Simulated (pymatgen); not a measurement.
# KAsF₆ seen with X-rays and with neutrons

KAsF₆ in the trigonal space group R3̄, with a = 7.348 Å and c = 7.274 Å. Both patterns were computed from this one structure by kinematic theory, for Cu Kα₁ radiation (1.5406 Å) and neutrons of 2.52 Å (nuclear scattering alone). The axis d doesn’t depend on the wavelength, so lines of the same planes stand at the same place.

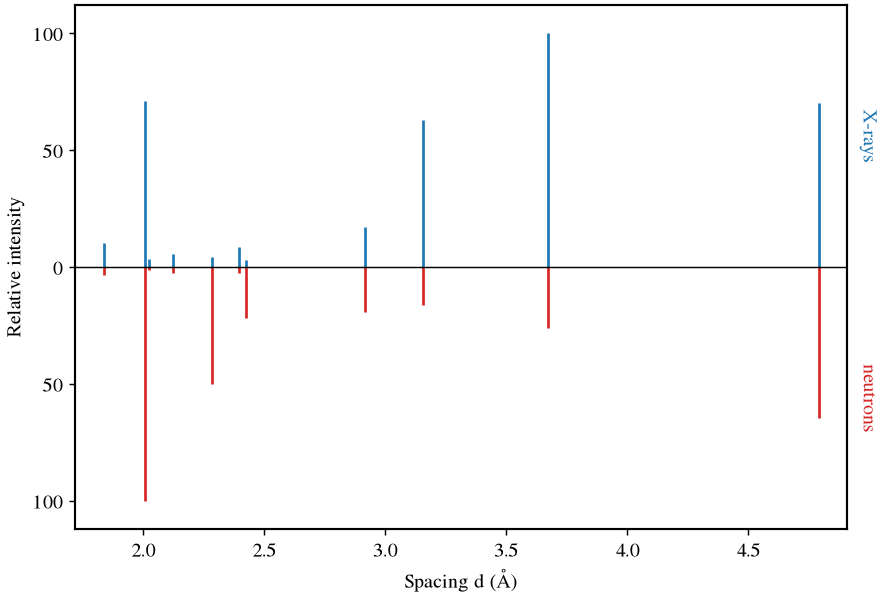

In the range that both cover, (110) (d = 3.674 Å) is the strongest line with X-rays and (122) (d = 2.006 Å) with neutrons. (31̄1) goes from 4 % with X-rays to 50 % with neutrons. (110) goes from 100 % with X-rays to 26 % with neutrons. X-rays scatter from electrons, so As with 33 of them outweighs F with 9, and the atoms' scattering falls off towards small d. Neutrons scatter from nuclei, without such a fall-off, and with scattering lengths that have nothing to do with the number of electrons: 6.6 fm for As, 3.7 fm for K and 5.7 fm for F. The X-ray pattern was computed with the atoms at rest, the neutron pattern with B factors of 1.2 to 1.5 Å². Both patterns are scaled to their strongest line in the range shown; lines under about 1 % are missing.

Wall times of the underlying runs (pymatgen, KAsF6), all on 1 thread of Arm Neoverse V2, shared host:

| run | wall time |
| --- | --- |
| X-ray powder pattern | 1.1 s |
| neutron powder pattern | 1.2 s |
